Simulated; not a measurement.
# ErC2: what a guessed cell relaxes into

Where does this trial cell of ErC2 go when cell and atoms are let free?

Computed with an electronic-structure code (DFT PBE, scalar-relativistic, plane waves, PAW; 4f electrons in the core of a trivalent norm-conserving potential, unless a step's input says otherwise).

### Step 1. The structure to begin with

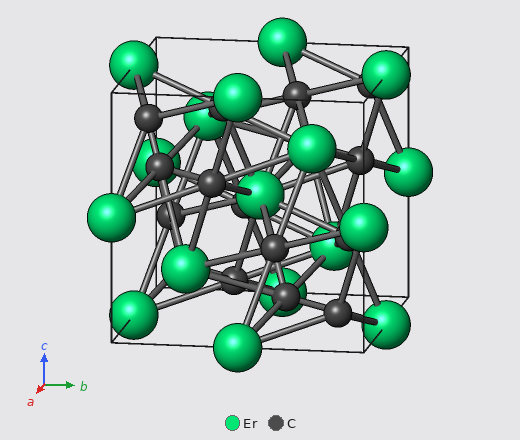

The starting structure, seen slightly off an axis (erbium green, carbon dark grey). The cell drawn here is the conventional one.

Structure file:

```cif
data_structure
_symmetry_space_group_name_H-M 'Fd-3m:1'
_symmetry_Int_Tables_number 227
_cell_length_a 7.3845
_cell_length_b 7.3845
_cell_length_c 7.3845
_cell_angle_alpha 90.000
_cell_angle_beta 90.000
_cell_angle_gamma 90.000
_cell_volume 402.69
loop_
_atom_site_label
_atom_site_type_symbol
_atom_site_symmetry_multiplicity
_atom_site_Wyckoff_symbol
_atom_site_fract_x
_atom_site_fract_y
_atom_site_fract_z
_atom_site_occupancy
Er1 Er 8 a 0.50000 0.00000 0.50000 1
C1 C 16 d 0.12500 0.62500 0.12500 1
```

A structure generator made this guess: species swapped into a database cell of HfCo2 (Fd-3m, No. 227), with Er on the Hf sites and C on the Co sites. Its size is a rough estimate.

### Step 2. Probe: one point on a coarse mesh

Contents of input.yaml:

```yaml
crystal:
  lattice:
    - [0.0, 3.69225814, 3.69225814]
    - [3.69225814, 0.0, 3.69225814]
    - [3.69225814, 3.69225814, 0.0]
  atoms:
    - { symbol: Er, position: [0.5, 0.5, 0.5] }
    - { symbol: Er, position: [0.75, 0.75, 0.75] }
    - { symbol: C, position: [0.125, 0.125, 0.125] }
    - { symbol: C, position: [0.625, 0.125, 0.125] }
    - { symbol: C, position: [0.125, 0.625, 0.125] }
    - { symbol: C, position: [0.125, 0.125, 0.625] }
basis:
  ecutwfc: 770
kpoints:
  mp_grid: { grid: [4, 4, 4] }
hamiltonian:
  xc: pbe
  pseudopotentials:
    kind: paw
    paw: { Er: "pseudopotentials/pbe/nc/lanthanide_3plus/Er.nc.paw" }
scf:
  occupations: { method: gaussian, width: 0.1 }
  lower_state_search: "off"
output:
  forces: true
  stress: true
  eigenvalues: true
```

Run with:

```bash
> dft run input.yaml --threads 1 --pin off --max-ram 2560MiB --backend cpu --events-out ev --progress --plain --runs-dir out
```

The program printed, shortened:

```text
[...]
SCF converged after 8 iterations
Free energy (F): -3446.158015 eV
[...]
E sigma→0 (E₀):  -3446.146830 eV
Entropy (-TS):   -0.022368 eV (-3.728 meV/atom)
Fermi energy:    8.327509 eV
[...]
--- Forces (eV/Å), atoms counted from 1 ---
  atom   1  Er     0.00000000     0.00000000     0.00000000
  atom   2  Er     0.00000000     0.00000000     0.00000000
  atom   3  C      0.00000000     0.00000000     0.00000000
  atom   4  C     -0.00000000    -0.00000000    -0.00000000
  atom   5  C      0.00000000    -0.00000000     0.00000000
  atom   6  C      0.00000000     0.00000000    -0.00000000
[...]
--- Stress (GPa, compression-positive) ---
      -24.456325       0.000000       0.000000
        0.000000     -24.456325       0.000000
        0.000000      -0.000000     -24.456325
  P = ⅓ Tr σ = -24.4563 GPa (-244.563 kbar)
--- Band table (eV; the first three rows and the last of 8) ---
  k-point 0: bands = ["-43.3347", "-43.2457", "-17.2171", "-17.2171", "-17.2171", "-16.8622", "-16.8622", "-16.8622", "-3.3125", "0.9060", "0.9060", "0.9060", "4.4159", "5.2933", "5.2933", "5.2933", "5.4583", "5.4583", "8.9748", "9.9788", "9.9788", "9.9788", "11.0268", "11.0268", "11.0268"]
[...]
```

Wall time 2.6 s (1 thread of Arm Neoverse V2, shared host); peak memory 0.38 GiB.

Read-out: pressure -24.5 GPa, largest force 0.00 eV/Å, gap on this mesh none (metal). A guess like this is first relaxed loosely on the coarse mesh.

### Step 3. Rough relaxation on the coarse mesh

Edit input.yaml of step 2 so:

```diff
@@ -28 +28,6 @@
   eigenvalues: true
+relax:
+  adjacent_minimum: "off"
+  f_tol: 0.04
+  max_steps: 70
+  cell: { stress_tol: 0.4 }
```

Run with:

```bash
> dft run input.yaml --threads 1 --pin off --max-ram 2560MiB --backend cpu --events-out ev --progress --plain --runs-dir out
```

The program printed:

```text
Warning: RAYON_NUM_THREADS=1 ignored (pool sized by the plan → 1); use --threads N
Er: read from a norm-conserving record beside PAW files; such a site has no one-centre terms, and under a hybrid no exact exchange with its core (scaled_semilocal), whatever hamiltonian.pseudopotentials.frozen_core_exchange says
Engine: dft, aarch64-unknown-linux-gnu
Pseudopotentials: kind: paw
Pseudopotential: Er, nc, valence charge 11, recommended cutoff 761.918815 eV (normal), <dir>
Pseudopotential: C, paw, valence charge 4, recommended cutoff 420 eV (normal), C.paw
Functional definition: PBE
  parameter kappa = 0.804
  parameter beta = 0.06672455060314922
  exchange = pbe_x(kappa = kappa, mu = beta*pi^2/3)
  correlation = pbe_c(beta = beta)
Crystal: 6 atoms, lattice volume = 100.671 Å³
Basis set: ecut = 770 eV, 4909 PW (Γ), exchange–correlation on 96×96×96 points (8 copies of the dense FFT grid, shifted against one another)
Bands: 25, of which v1, the nominal top of the filled ones, is band 19 counted from 1 (18 counted from 0)
Symmetry: 48 space group operations
Space group: Fd-3m (ITA 227), of the structure as read, at distance tolerance 4.7e-5 Å
k-points: 8 of 64
Non-local potential: Er, projectors of the file, l = 0: 2, l = 1: 2, l = 2: 2, l = 3: 1
Non-local potential: C, projectors of the file, l = 0: 2, l = 1: 2, l = 2: 1
PAW form: soft (Blöchl's): semilocal exchange-correlation on the pseudo side does not see the compensation charge
PAW one-centre angular grid: C, 110 points (default); XC on 64 Gauss nodes
Initial density: superposition of atomic densities (chi_scale 0.1, normalization cell, long waves kept (reshape's long-wave potential 0.00 eV rms))
Initial wavefunctions: pseudopotential atomic-orbital guess
Functional: x = pbe(κ = 0.804, μ = 0.2195149727645171), c = pbe(β = 0.06672455060314922)
SCF iter   1: F=—  HF=-3446.722178 eV  |F-HF|=—  |Δ(HF+E_count)|=         —  Δρ=4.81e-2  dr2=3.36e0  ethr=3.10e-3  ⟨swp⟩=5.5  Hψ=873  notcnv=0
preconditioner: auto → none  [insulator: Δε(μ)=0.218 eV  Ē_g=5.820 eV  σ=0.100 eV  W_gap=0.73  n_scr=14 (ndim 8)  ℏωp=17.4 eV  f_vac=0.000  D(μ)=2.81/eV (n_scr^D=14)  ε∞_Penn≈9.9]
SCF iter   2: F=—  HF=-3446.510284 eV  |F-HF|=—  |Δ(HF+E_count)|=   2.12e-1  Δρ=2.50e-2  dr2=1.72e0  ethr=3.10e-3  ⟨swp⟩=3.4  Hψ=427  notcnv=0  defer=9
SCF iter   3: F=—  HF=-3446.165642 eV  |F-HF|=—  |Δ(HF+E_count)|=   3.45e-1  Δρ=1.17e-2  dr2=9.72e-2  ethr=3.10e-3  ⟨swp⟩=3.1  Hψ=347  notcnv=0  defer=10
SCF iter   4: F=—  HF=-3446.168337 eV  |F-HF|=—  |Δ(HF+E_count)|=   2.70e-3  Δρ=3.89e-3  dr2=5.09e-2  ethr=2.56e-4  ⟨swp⟩=3.6  Hψ=408  notcnv=0  defer=13
SCF iter   5: F=—  HF=-3446.158215 eV  |F-HF|=—  |Δ(HF+E_count)|=   1.01e-2  Δρ=5.66e-4  dr2=7.74e-4  ethr=1.34e-4  ⟨swp⟩=2.0  Hψ=240  notcnv=0  defer=13
SCF iter   6: F=—  HF=-3446.158089 eV  |F-HF|=—  |Δ(HF+E_count)|=   1.26e-4  Δρ=9.65e-5  dr2=4.69e-6  ethr=2.04e-6  ⟨swp⟩=2.5  Hψ=364  notcnv=0  defer=13
SCF iter   7: F=—  HF=-3446.158016 eV  |F-HF|=—  |Δ(HF+E_count)|=   7.32e-5  Δρ=4.42e-5  dr2=2.56e-6  ethr=1.23e-8  ⟨swp⟩=2.1  Hψ=346  notcnv=0  defer=13
SCF iter   8: F=-3446.158015 eV  HF=-3446.158015 eV  |F-HF|=4.57e-9  |Δ(HF+E_count)|=   8.41e-7  Δρ=2.26e-6  dr2=5.98e-9  ethr=2.63e-10  ⟨swp⟩=10.8  Hψ=1225  notcnv=0
SCF 1 converged in 8 iterations: F = -3446.158015 eV  dr2 = 5.98e-9
relax step   1: F+E_penalty+E_count = -3446.15801467 eV  Δ(F+E_penalty+E_count) = +0.000e0 eV  max|allowed force component| = 2.159e-17 eV/Å  Δτ_max = 0.0000 Å  P = -24.456 GPa  Ω = 100.671 Å³  (8 SCF iters, dr2 threshold 1.00e-7 eV, accepted)
Crystal: 6 atoms, lattice volume = 86.654 Å³
Basis set: ecut = 770 eV, 4279 PW (Γ), exchange–correlation on 96×96×96 points (8 copies of the dense FFT grid, shifted against one another)
Initial density: handed on by an earlier stage of this run
Initial wavefunctions: those handed on with the density
iter 1 solved again at ethr=3.06e-4 eV; its pass at ethr=3.10e-3 eV (dr2=1.16e-1 eV) is discarded
SCF iter   1: F=—  HF=-3448.193511 eV  |F-HF|=—  |Δ(HF+E_count)|=         —  Δρ=8.20e-3  dr2=1.17e-1  ethr=3.06e-4  ⟨swp⟩=1.0  Hψ=1300  notcnv=0
preconditioner: auto → none  [insulator: Δε(μ)=0.390 eV  Ē_g=6.542 eV  σ=0.100 eV  W_gap=0.61  n_scr=14 (ndim 8)  ℏωp=18.7 eV  f_vac=0.000  D(μ)=4.60/eV (n_scr^D=58)  ε∞_Penn≈9.2]
SCF iter   2: F=—  HF=-3448.174539 eV  |F-HF|=—  |Δ(HF+E_count)|=   1.90e-2  Δρ=5.49e-3  dr2=4.49e-2  ethr=3.06e-4  ⟨swp⟩=2.8  Hψ=339  notcnv=0
SCF iter   3: F=—  HF=-3448.165993 eV  |F-HF|=—  |Δ(HF+E_count)|=   8.55e-3  Δρ=1.86e-3  dr2=2.16e-3  ethr=1.18e-4  ⟨swp⟩=2.0  Hψ=262  notcnv=0
SCF iter   4: F=—  HF=-3448.165817 eV  |F-HF|=—  |Δ(HF+E_count)|=   1.75e-4  Δρ=2.93e-4  dr2=4.25e-5  ethr=5.69e-6  ⟨swp⟩=2.0  Hψ=288  notcnv=0
SCF iter   5: F=—  HF=-3448.165766 eV  |F-HF|=—  |Δ(HF+E_count)|=   5.13e-5  Δρ=8.46e-5  dr2=1.28e-5  ethr=1.12e-7  ⟨swp⟩=2.8  Hψ=366  notcnv=0
SCF iter   6: F=—  HF=-3448.165764 eV  |F-HF|=—  |Δ(HF+E_count)|=   1.88e-6  Δρ=1.78e-5  dr2=6.12e-7  ethr=3.37e-8  ⟨swp⟩=2.2  Hψ=266  notcnv=0
SCF iter   7: F=-3448.165764 eV  HF=-3448.165764 eV  |F-HF|=8.03e-10  |Δ(HF+E_count)|=   1.64e-7  Δρ=1.89e-6  dr2=1.57e-9  ethr=1.58e-9  ⟨swp⟩=7.1  Hψ=954  notcnv=0
SCF 2 converged in 7 iterations: F = -3448.165764 eV  dr2 = 1.57e-9
relax step   2: F+E_penalty+E_count = -3448.16576391 eV  Δ(F+E_penalty+E_count) = -2.008e0 eV  max|allowed force component| = 5.011e-17 eV/Å  Δτ_max = 0.0000 Å  P = -20.617 GPa  Ω = 86.654 Å³  energy of the carried Pulay correction = +3.184e-4 eV  (7 SCF iters, dr2 threshold 6.00e-7 eV, accepted)
Crystal: 6 atoms, lattice volume = 74.003 Å³
Basis set: ecut = 770 eV, 3647 PW (Γ), exchange–correlation on 96×96×96 points (8 copies of the dense FFT grid, shifted against one another)
iter 1 solved again at ethr=3.04e-4 eV; its pass at ethr=3.10e-3 eV (dr2=1.16e-1 eV) is discarded
SCF iter   1: F=—  HF=-3449.498978 eV  |F-HF|=—  |Δ(HF+E_count)|=         —  Δρ=9.68e-3  dr2=1.16e-1  ethr=3.04e-4  ⟨swp⟩=1.1  Hψ=1321  notcnv=0
preconditioner: auto → Kerker (q_TF=auto, 2.441 Å⁻¹)  [metal: Δε(μ)=0.104 eV  Ē_g=7.248 eV  σ=0.100 eV  W_gap=0.48  n_scr=14 (ndim 8)  ℏωp=20.2 eV  f_vac=0.000  D(μ)=3.18/eV (n_scr^D=26)]
SCF iter   2: F=—  HF=-3449.477996 eV  |F-HF|=—  |Δ(HF+E_count)|=   2.10e-2  Δρ=5.64e-3  dr2=3.41e-2  ethr=3.04e-4  ⟨swp⟩=1.1  Hψ=201  notcnv=0
preconditioner: auto → none  [insulator: Δε(μ)=0.121 eV  Ē_g=7.276 eV  σ=0.100 eV  W_gap=0.55  n_scr=14 (ndim 8)  ℏωp=20.2 eV  f_vac=0.000  D(μ)=2.97/eV (n_scr^D=26)  ε∞_Penn≈8.7]
SCF iter   3: F=—  HF=-3449.468427 eV  |F-HF|=—  |Δ(HF+E_count)|=   9.57e-3  Δρ=1.44e-3  dr2=3.66e-3  ethr=8.97e-5  ⟨swp⟩=2.2  Hψ=278  notcnv=0
SCF iter   4: F=—  HF=-3449.467634 eV  |F-HF|=—  |Δ(HF+E_count)|=   7.93e-4  Δρ=3.72e-4  dr2=4.99e-5  ethr=9.62e-6  ⟨swp⟩=2.1  Hψ=272  notcnv=0
SCF iter   5: F=—  HF=-3449.467583 eV  |F-HF|=—  |Δ(HF+E_count)|=   5.12e-5  Δρ=4.16e-5  dr2=5.72e-7  ethr=1.31e-7  ⟨swp⟩=2.1  Hψ=293  notcnv=0
SCF iter   6: F=-3449.467583 eV  HF=-3449.467583 eV  |F-HF|=7.30e-10  |Δ(HF+E_count)|=   1.04e-8  Δρ=3.82e-6  dr2=3.70e-9  ethr=1.51e-9  ⟨swp⟩=4.6  Hψ=979  notcnv=0
SCF 3 converged in 6 iterations: F = -3449.467583 eV  dr2 = 3.70e-9
relax step   3: F+E_penalty+E_count = -3449.46758281 eV  Δ(F+E_penalty+E_count) = -1.302e0 eV  max|allowed force component| = 3.624e-17 eV/Å  Δτ_max = 0.0000 Å  P = -11.182 GPa  Ω = 74.003 Å³  energy of the carried Pulay correction = +6.498e-4 eV  (6 SCF iters, dr2 threshold 6.00e-7 eV, accepted)
[... 11 lines left out ...]
relax step   4: F+E_penalty+E_count = -3449.61031717 eV  Δ(F+E_penalty+E_count) = -1.427e-1 eV  max|allowed force component| = 6.014e-17 eV/Å  Δτ_max = 0.0000 Å  P = +9.585 GPa  Ω = 63.144 Å³  energy of the carried Pulay correction = +9.751e-4 eV  (6 SCF iters, dr2 threshold 6.00e-7 eV, accepted)
[... 11 lines left out ...]
relax step   5: F+E_penalty+E_count = -3449.72631524 eV  Δ(F+E_penalty+E_count) = -1.160e-1 eV  max|allowed force component| = 7.556e-17 eV/Å  Δτ_max = 0.0000 Å  P = +0.459 GPa  Ω = 66.976 Å³  energy of the carried Pulay correction = +8.556e-4 eV  (6 SCF iters, dr2 threshold 6.00e-7 eV, accepted)
[... 12 lines left out ...]
relax step   6: F+E_penalty+E_count = -3449.72661909 eV  Δ(F+E_penalty+E_count) = -3.039e-4 eV  max|allowed force component| = 4.472e-17 eV/Å  Δτ_max = 0.0000 Å  P = -0.010 GPa  Ω = 67.198 Å³  energy of the carried Pulay correction = +8.488e-4 eV  (6 SCF iters, dr2 threshold 5.27e-7 eV, accepted)
Basis set: ecut = 770 eV, 3287 PW (Γ), exchange–correlation on 90×90×90 points (8 copies of the dense FFT grid, shifted against one another)
Initial wavefunctions: pseudopotential atomic-orbital guess (no wavefunctions were taken with the density)
iter 1 solved again at ethr=1.76e-8 eV; its pass at ethr=3.10e-3 eV (dr2=6.69e-6 eV) is discarded
SCF iter   1: F=—  HF=-3449.725871 eV  |F-HF|=—  |Δ(HF+E_count)|=         —  Δρ=9.02e-5  dr2=2.32e-7  ethr=1.76e-8  ⟨swp⟩=3.6  Hψ=1484  notcnv=0
preconditioner: auto → none  [insulator: Δε(μ)=0.214 eV  Ē_g=14.595 eV  σ=0.100 eV  W_gap=0.85  n_scr=14 (ndim 8)  ℏωp=26.4 eV  f_vac=0.000  D(μ)=1.37/eV (n_scr^D=8)  ε∞_Penn≈4.3]
SCF iter   2: F=—  HF=-3449.725941 eV  |F-HF|=—  |Δ(HF+E_count)|=   7.01e-5  Δρ=4.53e-5  dr2=5.82e-8  ethr=6.10e-10  ⟨swp⟩=2.5  Hψ=335  notcnv=0
SCF iter   3: F=—  HF=-3449.725942 eV  |F-HF|=—  |Δ(HF+E_count)|=   1.06e-6  Δρ=2.60e-6  dr2=8.99e-9  ethr=1.53e-10  ⟨swp⟩=2.0  Hψ=338  notcnv=0
iter 4 did not close the SCF: its close was put off for the readings that it lacked (scf_convergence_deferred on its scf_iter line)
SCF iter   4: F=-3449.725942 eV  HF=-3449.725942 eV  |F-HF|=1.07e-10  |Δ(HF+E_count)|=   1.93e-9  Δρ=5.20e-7  dr2=2.77e-11  ethr=2.37e-11  ⟨swp⟩=2.2  Hψ=286  notcnv=0
iter 5 did not close the SCF: its close was put off for the readings that it lacked (scf_convergence_deferred on its scf_iter line)
SCF iter   5: F=-3449.725942 eV  HF=-3449.725942 eV  |F-HF|=3.64e-12  |Δ(HF+E_count)|=  1.09e-10  Δρ=1.15e-7  dr2=1.26e-12  ethr=1.00e-12  ⟨swp⟩=1.8  Hψ=208  notcnv=0
iter 6 did not close the SCF: its close was put off for the readings that it lacked (scf_convergence_deferred on its scf_iter line)
SCF iter   6: F=-3449.725942 eV  HF=-3449.725942 eV  |F-HF|=4.55e-13  |Δ(HF+E_count)|=  5.00e-12  Δρ=1.16e-8  dr2=6.17e-14  ethr=1.00e-12  ⟨swp⟩=1.0  Hψ=200  notcnv=0
iter 7 did not close the SCF: its close was put off for the readings that it lacked (scf_convergence_deferred on its scf_iter line)
SCF iter   7: F=-3449.725942 eV  HF=-3449.725942 eV  |F-HF|=9.09e-13  |Δ(HF+E_count)|=  4.55e-13  Δρ=1.96e-9  dr2=6.52e-16  ethr=1.00e-12  ⟨swp⟩=1.0  Hψ=200  notcnv=0
SCF iter   8: F=-3449.725942 eV  HF=-3449.725942 eV  |F-HF|=4.55e-13  |Δ(HF+E_count)|=  4.55e-13  Δρ=2.77e-10  dr2=1.87e-17  ethr=1.00e-12  ⟨swp⟩=1.4  Hψ=436  notcnv=0
SCF 7 converged in 8 iterations: F = -3449.725942 eV  dr2 = 1.87e-17
relax step   7: F+E_penalty+E_count = -3449.72594194 eV  Δ(F+E_penalty+E_count) = +6.772e-4 eV  max|allowed force component| = 4.857e-17 eV/Å  Δτ_max = 0.0000 Å  P = -0.010 GPa  Ω = 67.198 Å³  stress off target by 1.04e-2 GPa  SCF on the basis re-selected at this cell (its energy is not comparable with the rows above)  (8 SCF iters)
basis re-selected at this cell: Δ(F+E_penalty+E_count) = +6.772e-4 eV, ΔP = -0.000 GPa vs the last step (what re-selecting the basis moved, of the pressure what is left beyond the Pulay correction that the steps carried, after the strain that the cell walked since its last selection, with what the two solves' SCF thresholds leave and, on support functions, any second-order correction that the steps lacked; it is no measure of the basis error at this ecutwfc). The dense FFT grid was sized anew with the basis: this SCF ran on 45×45×45 points, the steps before it on 48×48×48, so part of this shift can come from that change (see relax.cell in the input reference). This SCF's stress stands 1.04e-2 GPa from its target on what of the cell is left free (relax.cell.stress_tol is 4.00e-1 GPa) and its largest allowed force component is 4.86e-17 eV/Å (relax.f_tol is 4.00e-2 eV/Å): within both
SCF converged after 8 iterations
Free energy (F): -3449.725942 eV
Harris-Foulkes:  -3449.725942 eV  (|F-HF|=4.55e-13)
Internal energy: -3449.719105 eV  (E = F + TS)
E sigma→0 (E₀):  -3449.722523 eV
Entropy (-TS):   -0.006837 eV (-1.139 meV/atom)
Fermi energy:    13.882618 eV
--- Per-component energies (eV) ---
  E_band       = -85.111516
  E_kinetic    = 939.515386
  E_local      = -983.038014  (includes V_loc(G=0)·N_el)
  E_nonlocal   = 99.412915
  E_hartree    = 265.411361
  E_xc         = -818.859660
  E_vxc        = -652.984412  (∫ρ·V_xc dr)
  E_paw        = -390.782190  (= ΣΔE_a)
  E_vpaw       = -18.840114  (= ΣTr[D̂ρ^β])
  E_aug_tail   = 0.000001  (compensation charges beyond the density's cutoff)
  E_ewald      = -2561.378903
  E_smearing   = -0.006837  (= −TS)
  E_closure    = -0.000000  (closes the sum)
  Σ components = -3449.725942   (vs F -3449.725942, Δ=0.00e0)
--- Forces (eV/Å), atoms counted from 1 ---
  atom   1  Er    -0.00000000     0.00000000     0.00000000
  atom   2  Er     0.00000000    -0.00000000    -0.00000000
  atom   3  C     -0.00000000     0.00000000    -0.00000000
  atom   4  C      0.00000000     0.00000000    -0.00000000
  atom   5  C      0.00000000     0.00000000     0.00000000
  atom   6  C     -0.00000000    -0.00000000     0.00000000
  max |Σ_I F_I| component: 3.01e-17 eV/Å
--- Stress (GPa, compression-positive) ---
       -0.010428       0.000000       0.000000
        0.000000      -0.010428       0.000000
        0.000000       0.000000      -0.010428
  P = ⅓ Tr σ = -0.0104 GPa (-0.104 kbar)
--- Band table (eV; the first three rows and the last of 8) ---
  k-point 0: bands = ["-36.8320", "-36.3961", "-11.1549", "-11.1549", "-11.1549", "-10.1310", "-10.1310", "-10.1310", "-0.4298", "6.3789", "6.3789", "6.3789", "7.5872", "9.1928", "9.1928", "9.4700", "9.4700", "9.4700", "17.0366", "17.0366", "17.0366", "17.2173", "17.8426", "17.8426", "17.8426"]
  k-point 1: bands = ["-36.7872", "-36.4427", "-11.2395", "-11.2395", "-11.2174", "-10.1220", "-10.0398", "-10.0398", "0.2374", "4.3607", "5.8914", "5.8914", "8.4361", "9.7312", "9.7312", "10.6266", "10.6266", "10.7740", "15.3277", "15.3277", "16.4073", "17.9049", "17.9759", "18.0192", "18.0192"]
  k-point 2: bands = ["-36.7247", "-36.5069", "-11.3126", "-11.3126", "-11.2957", "-10.0863", "-9.9605", "-9.9605", "1.3254", "2.7227", "5.5895", "5.5895", "8.4792", "10.1048", "10.1048", "12.7054", "12.7054", "13.3851", "13.3851", "14.3565", "14.4416", "15.1982", "17.9690", "18.0972", "18.0972"]
  k-point 7: bands = ["-36.6164", "-36.6164", "-11.5000", "-11.5000", "-10.6711", "-10.6711", "-9.8014", "-9.8014", "2.0290", "2.0290", "5.4818", "5.4818", "10.1875", "10.1875", "10.8547", "10.8547", "13.2336", "13.2336", "13.6973", "13.6973", "15.3292", "15.3292", "16.9854", "16.9854", "17.2558"]
--- Relaxed structure (6 steps of the walk, 6 accepted, 1 SCFs on fresh bases) ---
  F+E_penalty+E_count = -3449.72594194 eV   max|allowed force component| = 4.857e-17 eV/Å   (the final SCF, on the basis selected at the relaxed cell)
  cell:  # Å, volume = 67.1983 Å³
    - [1.280212227881593e-33, 3.22683015117696, 3.22683015117696]
    - [3.22683015117696, -2.8693313806409044e-33, 3.22683015117696]
    - [3.22683015117696, 3.22683015117696, -3.894774997644566e-33]
  atoms:
    - { symbol: Er, position: [0.5, 0.5, 0.5] }
    - { symbol: Er, position: [0.75, 0.75, 0.75] }
    - { symbol: C, position: [0.125, 0.125, 0.125] }
    - { symbol: C, position: [0.625, 0.125, 0.125] }
    - { symbol: C, position: [0.125, 0.625, 0.125] }
    - { symbol: C, position: [0.125, 0.125, 0.625] }
```

Wall time 18 s (1 thread of Arm Neoverse V2, shared host); peak memory 0.39 GiB.

The steps of the relaxation:

| step | energy from step 1 (eV/cell) | largest force component (eV/Å) | pressure (GPa) | volume (Å³) |
| --- | --- | --- | --- | --- |
| 1 | 0.0000 | 0.0000 | -24.46 | 100.67 |
| 2 | -2.0077 | 0.0000 | -20.62 | 86.65 |
| 3 | -3.3096 | 0.0000 | -11.18 | 74.00 |
| 4 | -3.4523 | 0.0000 | 9.58 | 63.14 |
| 5 | -3.5683 | 0.0000 | 0.46 | 66.98 |
| 6 | -3.5686 | 0.0000 | -0.01 | 67.20 |
| 7 | -3.5679 | 0.0000 | -0.01 | 67.20 |

Step 1 is the start. Step 7 repeats the geometry before it on a plane-wave basis chosen anew for that cell, so its energy need not be comparable with the rows above.

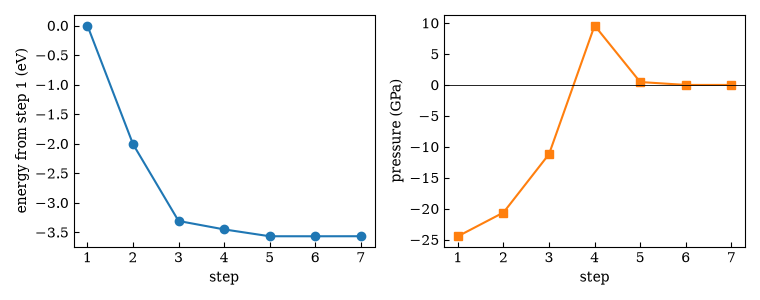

Energy and pressure along the relaxation.

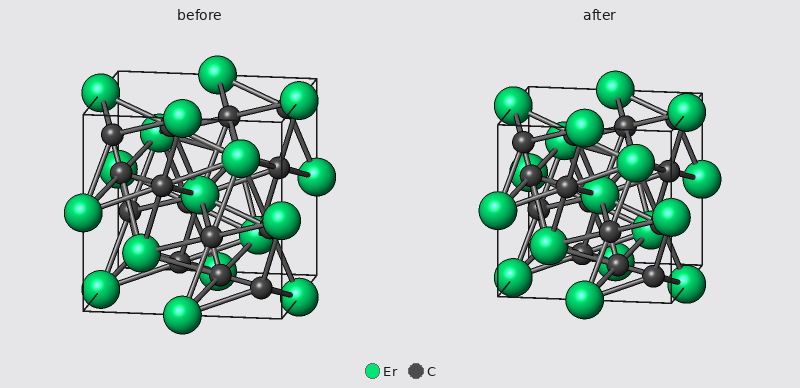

Before and after, at one scale.

Lengths and angles in the start's conventional setting:

|  | before | after | change |
| --- | --- | --- | --- |
| a (Å) | 7.385 | 6.454 | -12.6 % |
| b (Å) | 7.385 | 6.454 | -12.6 % |
| c (Å) | 7.385 | 6.454 | -12.6 % |
| volume (Å³/atom) | 16.78 | 11.20 | -33.2 % |
| shortest distance (Å) | 2.611 | 2.282 | -12.6 % |
| space group (0.01 Å) | Fd-3m | Fd-3m | same |

The run keeps the 48 symmetry operations of the start, so it could not have lowered the symmetry.

(Part 1 of 2 ends here.)
